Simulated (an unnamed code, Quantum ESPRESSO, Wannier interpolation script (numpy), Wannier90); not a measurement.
## HfOs: spin Hall conductivity from Wannier functions

Wanted: a Wannier model of HfOs with spin–orbit coupling and its spin Hall conductivity.

Method: PBE, plane waves, spinors with spin–orbit coupling; Wannier interpolation on the unnamed code's states.

## (1) The starting structure

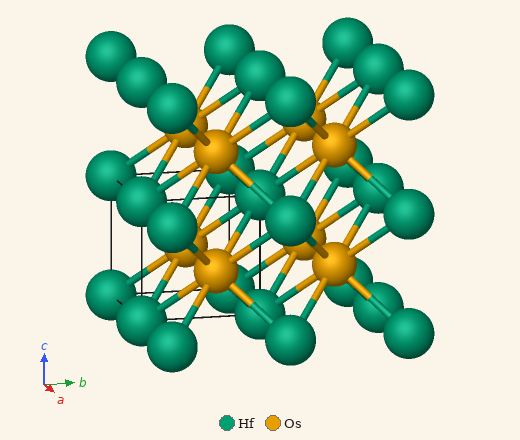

Start, viewed slightly off an axis; hafnium teal, osmium orange. 2×2×2 cells are drawn. Some periodic images of atoms are drawn too.

Structure file:

```cif
data_structure
_symmetry_space_group_name_H-M 'P 1'
_symmetry_Int_Tables_number 1
_cell_length_a 3.2390
_cell_length_b 3.2390
_cell_length_c 3.2390
_cell_angle_alpha 90.000
_cell_angle_beta 90.000
_cell_angle_gamma 90.000
_cell_volume 33.98
loop_
_atom_site_label
_atom_site_type_symbol
_atom_site_fract_x
_atom_site_fract_y
_atom_site_fract_z
_atom_site_occupancy
Hf1 Hf 0.00000 0.00000 0.00000 1
Os2 Os 0.50000 0.50000 0.50000 1
```

The cell is taken from the Crystallography Open Database. 

## (2) The state with spin–orbit coupling

A spin Hall current needs spin–orbit coupling here, so the states are spinors from the start. The run fixes the density and the energy scale for the windows of the Wannier step. A path through the zone is solved too, as a test for the model.

input.yaml reads:

```yaml
crystal:
  lattice:
    - [3.239, 0.0, 0.0]
    - [0.0, 3.239, 0.0]
    - [0.0, 0.0, 3.239]
  atoms:
    - { symbol: Hf, position: [0.0, 0.0, 0.0] }
    - { symbol: Os, position: [0.5, 0.5, 0.5] }
kpoints:
  mp_grid: { grid: [7, 7, 7] }
  band_path:
    path:
      - [0.0, 0.0, 0.0]
      - [0.0, 0.5, 0.0]
      - [0.5, 0.5, 0.0]
      - [0.0, 0.0, 0.0]
      - [0.5, 0.5, 0.5]
      - [0.0, 0.5, 0.0]
    npoints: 15
scf:
  occupations: { method: fermi_dirac, width: 0.05 }
  n_extra_bands: 26
  max_iter: 120
hamiltonian:
  xc: pbe
magnetization:
  noncollinear: true
  spin_orbit: true
output:
  write_bands: true
  eigenvalues: true
checkpoint:
  write: ck
```

The run is started by

```sh
$ dft run input.yaml --threads 2 --pin off --max-ram 6144MiB --backend cpu --events-out ev --progress --plain --runs-dir out
```

Numbers of over 12 decimals in the logs are rounded to 6 here.

What it wrote:

```text
scf.n_extra_bands = 26 over 42 filled bands (N_el = 42.0): the run solves 68 bands
Engine: dft, aarch64-unknown-linux-gnu
Pseudopotentials: kind: paw_fr
Pseudopotential: Hf, paw_fr, valence charge 26, recommended cutoff 420 eV (normal), Hf.paw#standard-fr
Pseudopotential: Os, paw_fr, valence charge 16, recommended cutoff 420 eV (normal), Os.paw#standard-fr
Functional definition: PBE
  parameter kappa = 0.804
  parameter beta = 0.066725
  exchange = pbe_x(kappa = kappa, mu = beta*pi^2/3)
  correlation = pbe_c(beta = beta)
non-collinear run that drives no moment, with spin-orbit: no starting moment large enough to seed its density (crystal.atoms[].spin), no starting occupations that ask for one, no magnetisation constraint and no magnetic field, so the semilocal B_xc is pinned to zero
Crystal: 2 atoms, lattice volume = 33.981 Å³
Basis set: ecut = 420 eV, 691 PW (Γ)
Bands: 68, of which v1, the nominal top of the filled ones, is band 42 counted from 1 (41 counted from 0)
Symmetry: 48 space group operations + 48 with time reversal
Magnetic group: BNS 221.93 (UNI 1595), of the structure as read, at distance tolerance 3.2e-5 Å
k-points: 20 of 343
Projection manifold: j_resolved (fully-relativistic pseudo-atomic orbitals)
Non-local potential: Hf, projectors of the file, l = 0: 3, l = 1: 4, l = 2: 4, l = 3: 6
Non-local potential: Os, projectors of the file, l = 0: 3, l = 1: 4, l = 2: 4, l = 3: 2
PAW form: soft (Blöchl's): semilocal exchange-correlation on the pseudo side does not see the compensation charge
PAW one-centre angular grid: Hf, 590 points (default); XC on 64 Gauss nodes
PAW one-centre angular grid: Os, 590 points (default); XC on 64 Gauss nodes
Initial density: superposition of atomic densities (chi_scale 0.1, normalization cell, long waves kept (reshape's long-wave potential 0.00 eV rms))
Initial wavefunctions: pseudopotential atomic-orbital guess
Functional: x = pbe(κ = 0.804, μ = 0.219515), c = pbe(β = 0.066725)
SCF iter   1: F=—  HF=-27157.789311 eV  |F-HF|=—  |Δ(HF+E_count)|=         —  Δρ=1.66e-1  dr2=1.68e1  dr2_m=0.00e0 (ungated)  ethr=3.10e-3  |M|=0.00e0 ∫|m|=0.00e0 μB  |m|>n=0.0e0 m-floor=0.0e0 τ_xc=0.0e0  β_m=0.30  ⟨swp⟩=5.3  Hψ=2965  notcnv=0  defer=188
preconditioner: auto → Resta (q_TF=auto, 2.826 Å⁻¹)  ε∞=3.7  [insulator: Δε(μ)=0.255 eV  Ē_g=21.411 eV  σ=0.050 eV  W_gap=0.85  n_scr=18 (ndim 8)  ℏωp=34.9 eV  f_vac=0.000  D(μ)=0.43/eV (n_scr^D=0)  ε∞_Penn≈3.7]
spin=Noncollinear: Resta preconditioning applied to the charge; magnetization (m_x, m_y, m_z) channels mix plain (no charge-response kernel on spin).
SCF iter   2: F=—  HF=-27155.180478 eV  |F-HF|=—  |Δ(HF+E_count)|=    2.61e0  Δρ=3.89e-2  dr2=2.36e-1  dr2_m=0.00e0 (ungated)  ethr=3.10e-3  |M|=0.00e0 ∫|m|=0.00e0 μB  |m|>n=0.0e0 m-floor=0.0e0 τ_xc=0.0e0  β_m=0.31  ⟨swp⟩=2.0  Hψ=1238  notcnv=0  defer=366
SCF iter   3: F=—  HF=-27155.148886 eV  |F-HF|=—  |Δ(HF+E_count)|=   3.16e-2  Δρ=2.55e-2  dr2=7.89e-2  dr2_m=0.00e0 (ungated)  ethr=5.61e-4  |M|=0.00e0 ∫|m|=0.00e0 μB  |m|>n=0.0e0 m-floor=0.0e0 τ_xc=0.0e0  β_m=0.49  ⟨swp⟩=2.1  Hψ=831  notcnv=0  defer=374
SCF iter   4: F=—  HF=-27155.161839 eV  |F-HF|=—  |Δ(HF+E_count)|=   1.30e-2  Δρ=9.78e-3  dr2=1.73e-2  dr2_m=0.00e0 (ungated)  ethr=1.88e-4  |M|=0.00e0 ∫|m|=0.00e0 μB  |m|>n=0.0e0 m-floor=0.0e0 τ_xc=0.0e0  β_m=0.54  ⟨swp⟩=2.0  Hψ=961  notcnv=0  defer=378
SCF iter   5: F=—  HF=-27155.163509 eV  |F-HF|=—  |Δ(HF+E_count)|=   1.67e-3  Δρ=2.02e-3  dr2=8.88e-4  dr2_m=0.00e0 (ungated)  ethr=4.12e-5  |M|=0.00e0 ∫|m|=0.00e0 μB  |m|>n=0.0e0 m-floor=0.0e0 τ_xc=0.0e0  β_m=0.77  ⟨swp⟩=2.0  Hψ=841  notcnv=0  defer=378
SCF iter   6: F=—  HF=-27155.163358 eV  |F-HF|=—  |Δ(HF+E_count)|=   1.50e-4  Δρ=4.85e-4  dr2=6.58e-5  dr2_m=0.00e0 (ungated)  ethr=2.11e-6  |M|=0.00e0 ∫|m|=0.00e0 μB  |m|>n=0.0e0 m-floor=0.0e0 τ_xc=0.0e0  β_m=0.73  ⟨swp⟩=2.0  Hψ=795  notcnv=0  defer=378
SCF iter   7: F=—  HF=-27155.163356 eV  |F-HF|=—  |Δ(HF+E_count)|=   2.68e-6  Δρ=1.26e-4  dr2=6.12e-6  dr2_m=0.00e0 (ungated)  ethr=1.57e-7  |M|=0.00e0 ∫|m|=0.00e0 μB  |m|>n=0.0e0 m-floor=0.0e0 τ_xc=0.0e0  β_m=0.86  ⟨swp⟩=2.0  Hψ=746  notcnv=0  defer=378
SCF iter   8: F=-27155.163356 eV  HF=-27155.163356 eV  |F-HF|=4.04e-8  |Δ(HF+E_count)|=   2.22e-7  Δρ=1.78e-5  dr2=9.50e-8  dr2_m=0.00e0 (ungated)  ethr=2.38e-10  |M|=0.00e0 ∫|m|=0.00e0 μB  |m|>n=0.0e0 m-floor=0.0e0 τ_xc=0.0e0  ⟨swp⟩=8.4  Hψ=3790  notcnv=0
SCF 1 converged in 8 iterations: F = -27155.163356 eV  dr2 = 9.50e-8
  greatest PAW one-centre occupation: 1.000 electrons in one spin orbital (limit 2), on the Os atom at site 1 (counted from 0), in its partial waves of l = 0
NSCF: frozen V_eff on 76 k-points
SCF converged after 8 iterations
Magnetization: |M| = 0.0000 μB,  M = (+0.0000, +0.0000, +0.0000) μB
Absolute magnetization: 0.0000 μB (∫|m|)
  site 0: m = (+0.0000, +0.0000, +0.0000) μB, |m| = 0.0000 μB  (R = 1.16 Å)
  site 1: m = (+0.0000, +0.0000, +0.0000) μB, |m| = 0.0000 μB  (R = 1.16 Å)
Free energy (F): -27155.163356 eV
Harris-Foulkes:  -27155.163356 eV  (|F-HF|=4.04e-8)
Internal energy: -27155.160697 eV  (E = F + TS)
E sigma→0 (E₀):  -27155.162027 eV
Entropy (-TS):   -0.002659 eV (-1.329 meV/atom)
Fermi energy:    23.515444 eV
--- Per-component energies (eV) ---
  E_band       = 42.348710
  E_kinetic    = 989.061971
  E_local      = -5602.368730  (includes V_loc(G=0)·N_el)
  E_nonlocal   = -1254.897810
  E_hartree    = 2624.408242
  E_xc         = -567.868123
  E_vxc        = -552.101714  (∫ρ·V_xc dr)
  E_paw        = -15982.356595  (= ΣΔE_a)
  E_vpaw       = 1213.832254  (= ΣTr[D̂ρ^β])
  E_aug_tail   = -0.000033  (compensation charges beyond the density's cutoff)
  E_ewald      = -7361.139620
  E_smearing   = -0.002659  (= −TS)
  E_closure    = -0.000000  (closes the sum)
  Σ components = -27155.163356   (vs F -27155.163356, Δ=0.00e0)
--- Band table (eV; the first three rows and the last of 20) ---
  k-point 0: bands = [... 38 lower, 22.0332, 22.0332, 22.6373, 22.6373, 26.4032, 26.4032, 26.4032, 26.4032, ... 22 higher]
  k-point 1: bands = [... 38 lower, 22.0976, 22.0976, 22.6672, 22.6672, 25.8019, 25.8019, 26.5580, 26.5580, ... 22 higher]
  k-point 2: bands = [... 38 lower, 22.1778, 22.1778, 22.8912, 22.8912, 24.4479, 24.4479, 25.8495, 25.8495, ... 22 higher]
  k-point 19: bands = [... 38 lower, 21.6825, 21.6825, 21.8971, 21.8971, 24.6993, 24.6993, 24.7975, 24.7975, ... 22 higher]
```

Run time: 16 s. Hardware: 2 threads of Arm Neoverse V2, shared host; peak memory 0.51 GiB; 31 s of CPU time.

In the SCF lines HF is the Harris–Foulkes energy and dr2 the Hartree energy of the density residual, in eV; the loop may stop once dr2 is under the threshold and the program's other checks hold. Hψ counts applications of the Hamiltonian.

Read from the output:

* Fermi energy: 23.52 eV

The run, held to time reversal, converged; its Fermi energy lies at 23.52 eV on this program's zero.

## (3) Wannier functions

The dense sums are done on a tight-binding model made from this coarse mesh. The frozen window covers the Fermi energy, where the model has to be best; the outer window reaches high to give the trial orbitals states to project on.

Trial orbitals: Hf 6s, Hf 6p, Hf 5d, Os 6s, Os 6p and Os 5d (36 spinor functions). The windows are counted from the Fermi energy of the run before: outer to 37.6 eV above it, frozen to 3.0 eV.

input.yaml, the sections that differ from step 2:

```yaml
kpoints:
  mp_grid: { grid: [7, 7, 7] }
checkpoint:
  read: ck
output:
  wannier:
    kmesh: [4, 4, 4]
    projections:
      - { species: Hf, l: s, shell: 6 }
      - { species: Hf, l: p, shell: 6 }
      - { species: Hf, l: d, shell: 5 }
      - { species: Os, l: s, shell: 6 }
      - { species: Os, l: p, shell: 6 }
      - { species: Os, l: d, shell: 5 }
    seedname: w
    disentanglement: { window: [14.67, 61.16], frozen_window: [14.67, 26.52] }
# crystal, scf, hamiltonian, magnetization: as in step 2
```

What it wrote:

```text
Hf: the file doesn't list 6p, so it is added from the neutral free atom; the dataset's partial waves leave at most 7.4e-4 of an orbital's norm unspanned inside its sphere
Os: the file doesn't list 6p, so it is added from the neutral free atom; the dataset's partial waves leave at most 5.1e-3 of an orbital's norm unspanned inside its sphere
[...]
Crystal: 2 atoms, lattice volume = 33.981 Å³
Basis set: ecut = 420 eV, 691 PW (Γ)
Bands: 68, of which v1, the nominal top of the filled ones, is band 42 counted from 1 (41 counted from 0)
Symmetry: 48 space group operations + 48 with time reversal
[...]
k-points: 20 of 343
Projection manifold: j_resolved (fully-relativistic pseudo-atomic orbitals)
[...]
Stability of the state it starts from, as read at its close in the noncollinear treatment: not read negative (Ritz values of 1 − χ₀K, real part plus size of imaginary part, from 0.84 to 1.1, by its mixing steps under the symmetry group of the SCF that read it)
[...]
iter 1 solved again at ethr=8.58e-8 eV; its pass at ethr=3.10e-3 eV (dr2=3.60e-5 eV) is discarded
[...]
SCF iter   2: F=-27155.163356 eV  HF=-27155.163356 eV  |F-HF|=3.91e-9  |Δ(HF+E_count)|=   7.98e-7  Δρ=1.15e-5  dr2=2.76e-8  dr2_m=0.00e0 (ungated)  ethr=2.25e-10  |M|=0.00e0 ∫|m|=0.00e0 μB  |m|>n=0.0e0 m-floor=0.0e0 τ_xc=0.0e0  ⟨swp⟩=6.3  Hψ=2282  notcnv=0
SCF 1 converged in 2 iterations: F = -27155.163356 eV  dr2 = 2.76e-8
[...]
NSCF: frozen V_eff on 12 k-points
WARN: eigensolver did not converge (k=10): 2 band(s) unlocked after 20 sweeps at ethr=2.75e-12 eV (storage-precision floor; scheduled 1.00e-12 eV) (lowest unlocked band 66, counted from 0; max residual 9.54e-5 eV among the unlocked bands, 9.54e-5 eV over every band; other slots of this pass that fall short are told together in one closing line; warning suppressed until the next SCF loop or pass starts)
WARN: eigensolver did not converge in 2 slots of this pass, the one above among them; of largest residual over every band (k=11): 2 band(s) unlocked (lowest unlocked band 66, counted from 0; max residual 4.98e-3 eV among the unlocked bands, 4.98e-3 eV over every band); of lowest unlocked band (k=10): band 66
the Wannier pass solved 12 of the 64 points of its mesh, and has the states at the others by symmetry: states obtained by the crystal's operations at points that were solved too leave a residual of 6.44e-13 eV (read by the count's bands and the next), within 5.56e-6 eV
[...]
SCF converged after 2 iterations
Magnetization: |M| = 0.0000 μB,  M = (+0.0000, +0.0000, +0.0000) μB
Absolute magnetization: 0.0000 μB (∫|m|)
  site 0: m = (+0.0000, +0.0000, +0.0000) μB, |m| = 0.0000 μB  (R = 1.16 Å)
  site 1: m = (+0.0000, +0.0000, +0.0000) μB, |m| = 0.0000 μB  (R = 1.16 Å)
Free energy (F): -27155.163356 eV
[...]
Internal energy: -27155.160697 eV  (E = F + TS)
E sigma→0 (E₀):  -27155.162027 eV
Entropy (-TS):   -0.002658 eV (-1.329 meV/atom)
Fermi energy:    23.515403 eV
[...]
--- Band table (eV; the first three rows and the last of 20) ---
  k-point 0: bands = [... 38 lower, 22.0331, 22.0331, 22.6372, 22.6372, 26.4032, 26.4032, 26.4032, 26.4032, ... 22 higher]
  k-point 1: bands = [... 38 lower, 22.0975, 22.0975, 22.6671, 22.6671, 25.8019, 25.8019, 26.5579, 26.5579, ... 22 higher]
  k-point 2: bands = [... 38 lower, 22.1778, 22.1778, 22.8912, 22.8912, 24.4479, 24.4479, 25.8495, 25.8495, ... 22 higher]
  k-point 19: bands = [... 38 lower, 21.6825, 21.6825, 21.8971, 21.8971, 24.6992, 24.6992, 24.7974, 24.7974, ... 22 higher]
```

The job ended after 29 s (2 threads; peak memory 0.76 GiB; 55 s of CPU time).

The run warns that some states missed the solver's threshold; the test on the path below shows whether that reached the model.

The run wrote the overlaps, projections and energies for the next step.

## (4) Sums over the zone

The spin Berry curvature peaks sharply where spin–orbit coupling splits states near the Fermi energy, so the sum is repeated on finer meshes, and a temperature smooths the occupation step.

A script picks the subspace from the projections, lowers the spread by a short descent, and takes spin and orbital operators from the orthonormalised projections. Pairs of states closer than 0.02 eV are damped in the spin and orbital sums (the key broadening serves the optics alone). Meshes are rounded to multiples of the Wannier mesh, and the results are averaged over the point group, which imposes its zeros and equalities. The tops of the windows are set anew from the energies on the Wannier mesh. The key l_leaves_out drops the listed p shells from the orbital operator. 

berry.in reads:

```
seed = w
model = projections
fermi_energy = 23.51544
temperature = 300
threads = 2
electrons = 12
meshes = 24 24 24  52 52 52  76 76 76
reduce_mesh = true
outer_window = 14.67 60.25
frozen_window = 14.67 26.52
subspace_iterations = 15
spread_steps = 150
start = atomic
l_leaves_out = 2 5  # p shells of the metals
broadening = 0.05
bands_file = bands.tsv
path = 0 0 0  0 0.5 0  0.5 0.5 0  0 0 0  0.5 0.5 0.5  0 0.5 0
check_window = 1.5
```

The run is started by

```sh
$ python berry.py berry.in
```

What it wrote:

```text
Wannier interpolation of Berry-phase quantities

 bands 102, functions 36, k-points 64 (4 4 4), neighbours 6
 states in the outer window: 60 to 70; frozen: 16 to 20
 subspace: Omega_I = 35.1569 A^2 after 15 iterations; least singular value of the projections 4.43e-02; spread descent 42 steps; share on the trial orbitals 0.9874
 total spread 56.9757 A^2
   n      centre (A)                     spread (A^2)
   1    0.0000    0.0000    0.0000     1.7829
   2    0.0000    0.0000    0.0000     1.7829
   3    0.0000    0.0000    0.0000     2.4369
   4    0.0000    0.0000    0.0000     2.4369
   5    0.0000    0.0000    0.0000     2.4360
   6    0.0000    0.0000    0.0000     2.4360
[...]
sums are averaged over 96 operations of the point group (48 with time reversal)
 Fermi level of the model for 12 electrons at 300 K: 23.7696 eV (+254 meV from the typed one)

 bands on the path within 1.5 eV of the Fermi level: miss against the run's own, r.m.s. 32.1 meV, largest 141 meV (622 levels)
 model ready after 10 s

 anomalous Hall conductivity at the Fermi level (S/cm)
   mesh            T = 0: yz          zx          xy    |  T: yz          zx          xy       seconds   points summed
   24   24   24          0.0         0.0         0.0  |         0.0         0.0         0.0      16.3     13824
   52   52   52          0.0         0.0         0.0  |         0.0         0.0         0.0       6.4      5376
   76   76   76          0.0         0.0         0.0  |         0.0         0.0         0.0      16.8     14080
 mesh 24 24 24: spin Hall z:xy x:yz y:zx      92.8      92.8      92.8; orbital    3174.7    3174.7    3174.7; Nernst   0.000   0.000   0.000
 mesh 52 52 52: spin Hall z:xy x:yz y:zx      83.7      83.7      83.7; orbital    3192.2    3192.2    3192.2; Nernst   0.000   0.000   0.000
 mesh 76 76 76: spin Hall z:xy x:yz y:zx      82.5      82.5      82.5; orbital    3207.1    3207.1    3207.1; Nernst   0.000   0.000   0.000
 largest part removed by the averaging on the shifted mesh 24 24 24 (noise of model and mesh): ahc 0, shc 23, ohc 141

 at the Fermi level, T = 300 K: states below 12.000, density of states 0.267 /eV a cell
[...]
plasma energies xx yy zz (eV):    4.030    4.030    4.030
[...]
spin Hall conductivity ((hbar/e) S/cm); rows current, columns field
   x         0.0        0.0        0.0
             0.0        0.0       82.5
             0.0      -82.5        0.0
   y         0.0        0.0      -82.5
             0.0        0.0        0.0
            82.5        0.0        0.0
   z         0.0       82.5        0.0
           -82.5        0.0        0.0
             0.0        0.0        0.0
 orbital (atom-centred) Hall conductivity ((hbar/e) S/cm); rows current, columns field
   x         0.0        0.0        0.0
             0.0        0.0     3207.1
             0.0    -3207.1        0.0
   y         0.0        0.0    -3207.1
             0.0        0.0        0.0
          3207.1        0.0        0.0
   z         0.0     3207.1        0.0
         -3207.1        0.0        0.0
             0.0        0.0        0.0
[...]
done after 49 s
```

Elapsed: 49 s, on 2 threads; peak memory 0.36 GiB.

The model's Fermi energy had to move by over 0.25 eV to hold the electrons, so its sums are not taken as properties.

This step gave:

```yaml
least_singular_value_of_the_projections: 0.04426
miss_along_the_path_near_the_fermi_energy_r_m_s: 0.03212 eV
miss_along_the_path_near_the_fermi_energy_largest: 0.1415 eV
```

## (5) Summary of results

* Hall conductivities: none obtained

In words: No Hall value is taken from this chain: the model's Fermi energy moved too far, as told above.

[Logs and program files are shortened in this print: banners, set-up blocks, solver, clock and traceback lines can be left out without a mark of their own.]

[Logs are printed without paths, hosts, clocks, repeated set-up lines and the standing remarks that a program may print on its own settings, such as how far it seeks lower states.]

[Hosts, paths, dates, database ids (printed as entryN), source tags and the programs' standing remarks are cut or masked in the printed files.]

[Where a cell is said to come from a database of computed structures, the database is the Materials Project.]

[Lattice constants of own cells that a recipe calls measured were typed without a cited source.]

[This study's Quantum ESPRESSO runs used version 7.5.]
